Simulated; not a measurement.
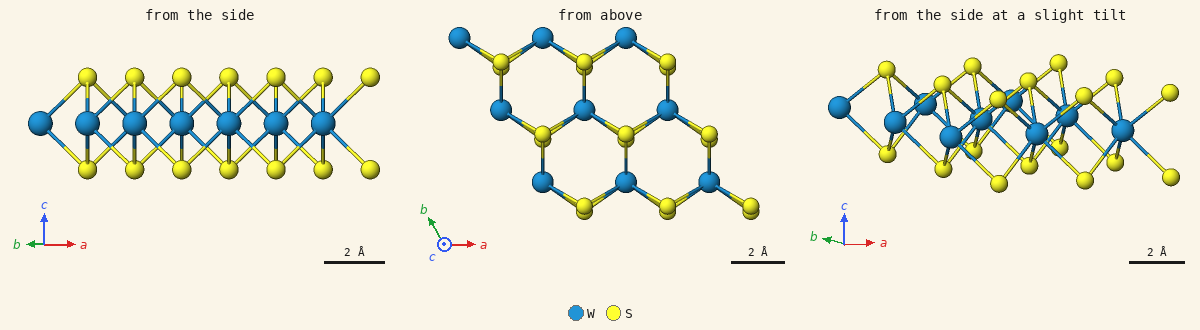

A ball-and-stick picture of a periodic sheet, seen from the side, from above and from the side at a slight tilt. The surface normal points up in side views; the vacuum is left out. 3×3 cells are drawn in the plane, with atoms at the edges repeated.

The cell holds 1 W, 2 S.

### What do the upper and lower surfaces expose?

The top face ends in S, the bottom face in S. The two faces are alike.

### Read the thickness off the scale bar.

About 3.1 Å from the lowest to the highest atom.

### Write the layer sequence, upper face first.

Three planes: S / W / S.

### Give the coordination of the atoms.

Each W atom is coordinated by six S in a distorted trigonal prismatic arrangement at about 2.3 to 2.5 Å. Each S has three W in a trigonal pyramidal arrangement at about 2.3 to 2.5 Å. Not all metal-metal contacts are counted. The bonds build WS2 layers parallel to the surface.

The initial geometry was a structure listed in the Materials Project. The cell was then strained or its atoms displaced on purpose. It went into a calculation with the program.

At this level of theory the run's own cell isn't at rest (forces up to 2.4 eV/Å), so its distances can differ from those at equilibrium, the more so the softer the solid.

The PBEsol+D3(BJ) single point behind this (3 atoms in its input) took 20 s of wall time on one thread of Arm Neoverse V1, with a peak memory of 0.45 GiB. Command: `dft run input.yaml --threads 1 --pin off --max-ram 2560MiB --backend cpu --events-out ev --progress --plain --runs-dir out`. The host was shared, so the time is rough. The program was a development build.
